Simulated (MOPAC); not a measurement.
# C14H14 (bibenzyl) at PM7-

Aim: the adiabatic ionisation energy of C14H14 (bibenzyl) at PM7-, from 2 runs. 

The results are computed with MOPAC 23.2.5.

11 further runs of the same task are left out: 11 set aside as unsound or not needed.

**Experimental background.**

CRC Handbook of Chemistry and Physics quotes, for the gas at 298.15 K: heat of formation 34.2 kcal/mol.

The runs below are set against these values where they give the same quantity.

### Step 1. The system as given

C14H14 has 28 atoms, charge 0, and is taken as a singlet. As SMILES, `c1ccc(CCc2ccccc2)cc1`. All atoms were displaced at random from a relaxed shape. The run starts from this shape.

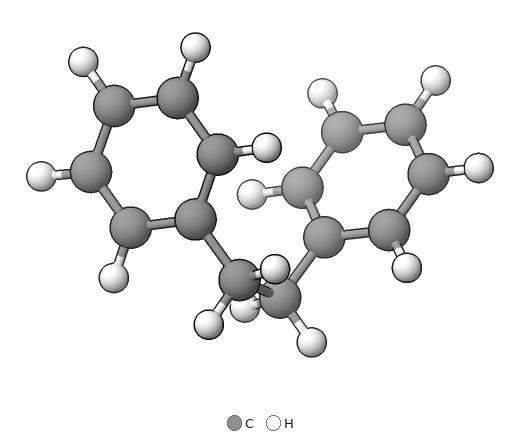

The structure, seen from a chosen angle (carbon grey, hydrogen white).

### Step 2. A geometry optimisation at PM7-

The input, input.mop:

```
PM7- DISP SINGLET CYCLES=300 GNORM=0.02 PRECISE MULLIK AUX(PRECISION=6) T=10M THREADS=1
C14H14

C     -0.951010    -3.085528     0.862486
C     -0.899598    -2.444401     2.086953
C     -1.041410    -1.079128     2.172101
C     -1.234910    -0.320205     1.003578
C     -1.342720     1.181756     1.094822
C      0.078669     1.785653     1.071173
C      0.779258     1.421961    -0.187295
C      0.555558     2.186027    -1.363310
C      1.153459     1.829176    -2.537018
C      1.972351     0.689072    -2.606041
C      2.171131    -0.065565    -1.468174
C      1.587430     0.307879    -0.262821
C     -1.294046    -0.983514    -0.209052
C     -1.147424    -2.343698    -0.279398
H     -0.827877    -4.150452     0.784573
H     -0.743227    -3.035524     2.987885
H     -0.994404    -0.585354     3.116359
H     -1.902467     1.550100     0.239247
H     -1.843125     1.468156     2.021406
H     -0.017932     2.872223     1.162603
H      0.651575     1.404609     1.923326
H     -0.070532     3.046812    -1.297779
H      1.004203     2.390372    -3.451621
H      2.425435     0.392842    -3.537667
H      2.821511    -0.930888    -1.499129
H      1.760547    -0.279551     0.618014
H     -1.452345    -0.375886    -1.106710
H     -1.184128    -2.828908    -1.265571
```

Launch:

```sh
$ mopac input.mop
```

input.out:

```text
MOPAC v23.2.5
PM7- CALCULATION RESULTS
[...]
 *  GNORM      - EXIT WHEN GRADIENT NORM DROPS BELOW 0.020
[...]
           Empirical Formula: C14 H14  =    28 atoms
      MOLECULAR POINT GROUP   :   C2
[...]
 CYCLE:     1 TIME:   0.016 TIME LEFT: 10.00M  GRAD.:   101.426 HEAT:  43.68568
[...]
 CYCLE:   179 TIME:   0.012 TIME LEFT:  9.96M  GRAD.:     0.015 HEAT:  39.36605
[...]
     SCF FIELD WAS ACHIEVED
[...]
                              SUM =         39.36605 KCAL/MOL = FINAL HEAT OF FORMATION
          TOTAL ENERGY            =      -1908.32202 EV
          ELECTRONIC ENERGY       =     -11988.00143 EV
          CORE-CORE REPULSION     =      10079.67941 EV
          COSMO AREA              =        224.93 SQUARE ANGSTROMS
          COSMO VOLUME            =        248.99 CUBIC ANGSTROMS
          GRADIENT NORM           =          0.01520          =       0.00287 PER ATOM
          IONIZATION POTENTIAL    =          9.336485 EV
          HOMO LUMO ENERGIES (EV) =         -9.336  0.268
          NO. OF FILLED LEVELS    =         35
          MOLECULAR WEIGHT        =        182.2646         POINT GROUP:  C2
[...]
              NET ATOMIC CHARGES AND DIPOLE CONTRIBUTIONS
  ATOM NO.   TYPE          CHARGE      No. of ELECS.   s-Pop       p-Pop
    1          C          -0.164651        4.1647     1.08142     3.08324
    2          C          -0.138712        4.1387     1.08297     3.05574
    3          C          -0.180577        4.1806     1.08283     3.09774
    4          C           0.020140        3.9799     1.07136     2.90850
    5          C          -0.279577        4.2796     1.05714     3.22244
    6          C          -0.279567        4.2796     1.05714     3.22243
    7          C           0.020108        3.9799     1.07135     2.90855
    8          C          -0.180548        4.1805     1.08284     3.09771
    9          C          -0.138745        4.1387     1.08297     3.05578
   10          C          -0.164615        4.1646     1.08141     3.08320
   11          C          -0.134977        4.1350     1.08343     3.05155
   12          C          -0.173774        4.1738     1.08541     3.08837
[...]
 DIPOLE           X         Y         Z       TOTAL
 POINT-CHG.    -0.163     0.378     0.277     0.497
 HYBRID        -0.018     0.043     0.031     0.056
 SUM           -0.181     0.421     0.309     0.552
[...]
 * JOB ENDED NORMALLY *
[...]
```

Wall time 2.6 s (1 thread of AMD EPYC 7R13 (Zen 3), shared host).

The path in brief:

```csv
step,energy from the first frame kept (eV),largest force (eV/Å)
0,0.0000,1.7356
8,-0.1662,0.2423
16,-0.1691,0.0929
24,-0.1697,0.0364
32,-0.1718,0.0652
40,-0.1744,0.0388
48,-0.1789,0.0343
56,-0.1815,0.0179
64,-0.1829,0.0229
72,-0.1839,0.0136
80,-0.1842,0.0052
88,-0.1843,0.0066
96,-0.1845,0.0121
104,-0.1847,0.0123
112,-0.1852,0.0373
120,-0.1867,0.0182
128,-0.1872,0.0043
136,-0.1873,0.0016
144,-0.1873,0.0026
152,-0.1873,0.0007
160,-0.1873,0.0006
168,-0.1873,0.0040
176,-0.1873,0.0005
178,-0.1873,0.0002
```

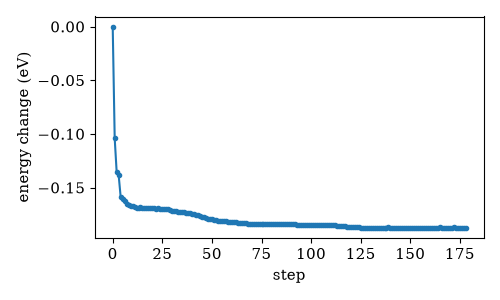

Energy along the run.

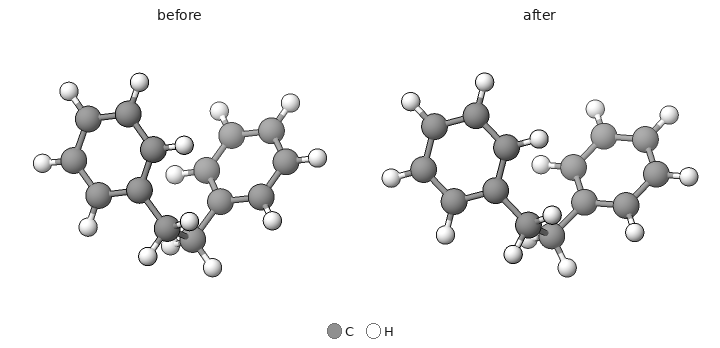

Before and after, at one scale.

After the run. Some bond lengths: C1–C2 1.394 Å, C2–C3 1.393 Å, C3–C4 1.397 Å, C4–C5 1.498 Å, C5–C6 1.542 Å, C6–C7 1.498 Å, C7–C8 1.397 Å, C8–C9 1.393 Å, C9–C10 1.394 Å, C10–C11 1.394 Å, C7–C12 1.396 Å, C11–C12 1.393 Å, C4–C13 1.396 Å, C1–C14 1.394 Å, C13–C14 1.393 Å, C1–H15 1.087 Å. Some angles: C1–C2–C3 120.2°, C2–C1–C14 119.8°, C2–C3–C4 120.1°, C3–C4–C5 120.1°, C3–C4–C13 119.7°, C5–C4–C13 120.3°, C4–C5–C6 110.8°, C5–C6–C7 110.8°, C6–C7–C8 120.1°, C6–C7–C12 120.3°.

### Step 3. The doublet cation: a geometry optimisation at PM7-

The input, mol.mop:

```
PM7- CHARGE=1 GNORM=0.05 CYCLES=300 DISP DOUBLET UHF AUX(PRECISION=6) THREADS=1
C14H14 charge 1

C     -1.194973 +1    -3.248181 +1     1.225996 +1
C     -1.230442 +1    -2.471674 +1     2.382932 +1
C     -1.259570 +1    -1.082134 +1     2.292230 +1
C     -1.254185 +1    -0.461869 +1     1.040663 +1
C     -1.278163 +1     1.033152 +1     0.943879 +1
C      0.151494 +1     1.607809 +1     0.992420 +1
C      0.840745 +1     1.431337 +1    -0.326217 +1
C      0.703170 +1     2.400206 +1    -1.322968 +1
C      1.338191 +1     2.233249 +1    -2.551303 +1
C      2.112245 +1     1.099152 +1    -2.790824 +1
C      2.248726 +1     0.130241 +1    -1.798210 +1
C      1.614945 +1     0.294783 +1    -0.568881 +1
C     -1.216578 +1    -1.241526 +1    -0.117235 +1
C     -1.187244 +1    -2.630923 +1    -0.023645 +1
H     -1.173868 +1    -4.332567 +1     1.298191 +1
H     -1.236259 +1    -2.951635 +1     3.359113 +1
H     -1.286201 +1    -0.480067 +1     3.197086 +1
H     -1.781905 +1     1.361565 +1     0.011573 +1
H     -1.880003 +1     1.466633 +1     1.768288 +1
H      0.110402 +1     2.680798 +1     1.269458 +1
H      0.724041 +1     1.118369 +1     1.806947 +1
H      0.099513 +1     3.285799 +1    -1.140547 +1
H      1.230180 +1     2.990323 +1    -3.324931 +1
H      2.608643 +1     0.970890 +1    -3.749308 +1
H      2.851103 +1    -0.757043 +1    -1.982938 +1
H      1.714588 +1    -0.467744 +1     0.201708 +1
H     -1.200599 +1    -0.760988 +1    -1.093955 +1
H     -1.157999 +1    -3.234591 +1    -0.928629 +1
```

Launch:

```sh
$ mopac mol.mop
```

mol.out:

```text
MOPAC v23.2.5
PM7- CALCULATION RESULTS
[...]
 *  GNORM      - EXIT WHEN GRADIENT NORM DROPS BELOW 0.050
[...]
           Empirical Formula: C14 H14  =    28 atoms
      MOLECULAR POINT GROUP   :   C2
[...]
 CYCLE:     1 TIME:   0.086 TIME LEFT:  2.00D  GRAD.:   133.840 HEAT:  245.6111
[...]
 CYCLE:   194 TIME:   0.008 TIME LEFT:  2.00D  GRAD.:     0.036 HEAT:  240.5752
[...]
     SCF FIELD WAS ACHIEVED
[...]
                              SUM =        240.57520 KCAL/MOL = FINAL HEAT OF FORMATION
          TOTAL ENERGY            =      -1899.59676 EV
          ELECTRONIC ENERGY       =     -12081.17525 EV
          CORE-CORE REPULSION     =      10181.57849 EV
          COSMO AREA              =        222.44 SQUARE ANGSTROMS
          COSMO VOLUME            =        248.85 CUBIC ANGSTROMS
          GRADIENT NORM           =          0.03629          =       0.00686 PER ATOM
          IONIZATION POTENTIAL    =         12.684784 EV
          ALPHA SOMO LUMO (EV)    =        -12.690 -5.761
          BETA  SOMO LUMO (EV)    =        -12.685 -8.003
          NO. OF ALPHA ELECTRONS  =         35
          NO. OF BETA  ELECTRONS  =         34
          MOLECULAR WEIGHT        =        182.2646         POINT GROUP:  C1
[...]
              NET ATOMIC CHARGES AND DIPOLE CONTRIBUTIONS
  ATOM NO.   TYPE          CHARGE      No. of ELECS.   s-Pop       p-Pop
    1          C           0.059789        3.9402     1.13484     2.80537
    2          C          -0.106733        4.1067     1.10341     3.00332
    3          C          -0.159214        4.1592     1.10445     3.05476
    4          C           0.264268        3.7357     1.13207     2.60366
    5          C          -0.351390        4.3514     1.06764     3.28375
    6          C          -0.244331        4.2443     1.06302     3.18131
    7          C          -0.052178        4.0522     1.06533     2.98685
    8          C          -0.171912        4.1719     1.08506     3.08685
    9          C          -0.127330        4.1273     1.08803     3.03930
   10          C          -0.130654        4.1307     1.08902     3.04164
   11          C          -0.130445        4.1304     1.08767     3.04277
   12          C          -0.186233        4.1862     1.08497     3.10126
[...]
 DIPOLE           X         Y         Z       TOTAL
 POINT-CHG.    -4.591    -4.969     3.539     7.635
 HYBRID        -0.131    -0.002     0.316     0.342
 SUM           -4.722    -4.971     3.856     7.866
[...]
                    (S**2)  =    0.794071
[...]
 * JOB ENDED NORMALLY *
[...]
```

Run time: 2.8 s. Hardware: 1 thread of AMD EPYC 7R13 (Zen 3), shared host.

Step by step:

| step | energy from the first frame kept (eV) | largest force (eV/Å) |
| --- | --- | --- |
| 0 | 0.0000 | 2.7351 |
| 8 | -0.1879 | 0.3141 |
| 16 | -0.1942 | 0.0497 |
| 24 | -0.1957 | 0.0371 |
| 32 | -0.1967 | 0.0237 |
| 40 | -0.1972 | 0.0195 |
| 48 | -0.1984 | 0.0253 |
| 56 | -0.2012 | 0.0292 |
| 64 | -0.2066 | 0.0315 |
| 72 | -0.2096 | 0.0339 |
| 80 | -0.2125 | 0.0243 |
| 88 | -0.2142 | 0.0206 |
| 96 | -0.2156 | 0.0178 |
| 104 | -0.2162 | 0.0104 |
| 112 | -0.2172 | 0.0135 |
| 120 | -0.2174 | 0.0047 |
| 128 | -0.2175 | 0.0033 |
| 136 | -0.2176 | 0.0248 |
| 144 | -0.2177 | 0.0135 |
| 152 | -0.2181 | 0.0098 |
| 160 | -0.2182 | 0.0010 |
| 168 | -0.2183 | 0.0145 |
| 176 | -0.2183 | 0.0016 |
| 184 | -0.2184 | 0.0011 |
| 192 | -0.2184 | 0.0020 |
| 193 | -0.2184 | 0.0008 |

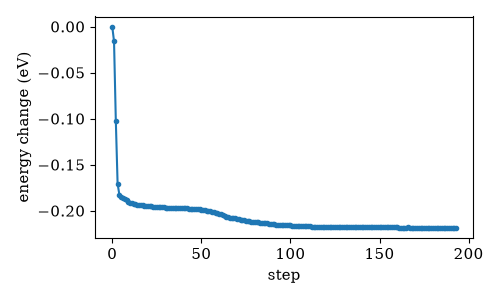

Energy along the run.

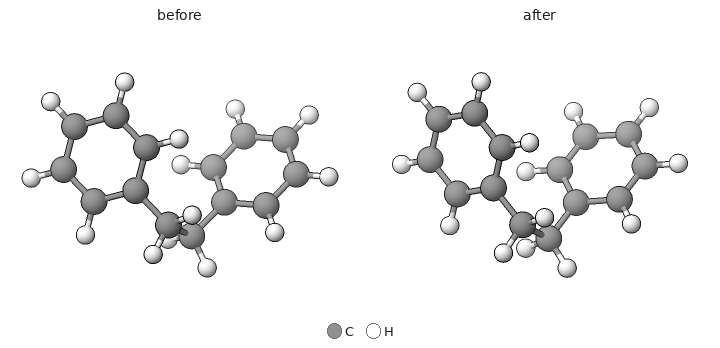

Before and after, at one scale.

After the run. Some bond lengths: C1–C2 1.426 Å, C2–C3 1.367 Å, C3–C4 1.435 Å, C4–C5 1.465 Å, C5–C6 1.559 Å, C6–C7 1.496 Å, C7–C8 1.397 Å, C8–C9 1.393 Å, C9–C10 1.394 Å, C10–C11 1.394 Å, C7–C12 1.396 Å, C11–C12 1.393 Å, C4–C13 1.442 Å, C1–C14 1.417 Å, C13–C14 1.370 Å, C1–H15 1.098 Å. Some angles: C1–C2–C3 120.3°, C2–C1–C14 120.2°, C2–C3–C4 120.2°, C3–C4–C5 120.9°, C3–C4–C13 118.9°, C5–C4–C13 120.2°, C4–C5–C6 108.5°, C5–C6–C7 111.6°, C6–C7–C8 120.0°, C6–C7–C12 120.1°.

### Step 4. Summary of results

At PM7-:

| quantity | value |
| --- | --- |
| run 1, PM7-: total energy at the end | -70.12954 Eh |
| run 1, PM7-: dipole moment | 0.55 D |
| run 1, PM7-: HOMO energy | -9.34 eV |
| run 1, PM7-: LUMO energy | 0.27 eV |
| run 1, PM7-: HOMO–LUMO gap | 9.60 eV |
| run 1, PM7-: heat of formation | 39.4 kcal/mol |
| doublet cation: total energy at the end | -69.80889 Eh |
| doublet cation: HOMO energy (over α and β) | -12.69 eV |
| doublet cation: LUMO energy (over α and β) | -8.00 eV |
| doublet cation: heat of formation | 240.6 kcal/mol |
| doublet cation: ⟨S²⟩ | 0.794 |
| adiabatic ionisation energy (to the doublet cation, no zero-point term) | 8.725 eV |

The adiabatic ionisation energy (to the doublet cation, no zero-point term) is 8.73 eV (842 kJ/mol). The optimisation (run 1, PM7-) took 178 steps and changed the energy by -0.187 eV. Mulliken charges (run 1, PM7-) run from -0.37 on C5 to +0.21 on H26. The measured heat of formation at 298 K is 34.2 kcal/mol (CRC Handbook of Chemistry and Physics); the method is off by +5.2 kcal/mol. The optimisation (doublet cation) took 193 steps and changed the energy by -0.218 eV.
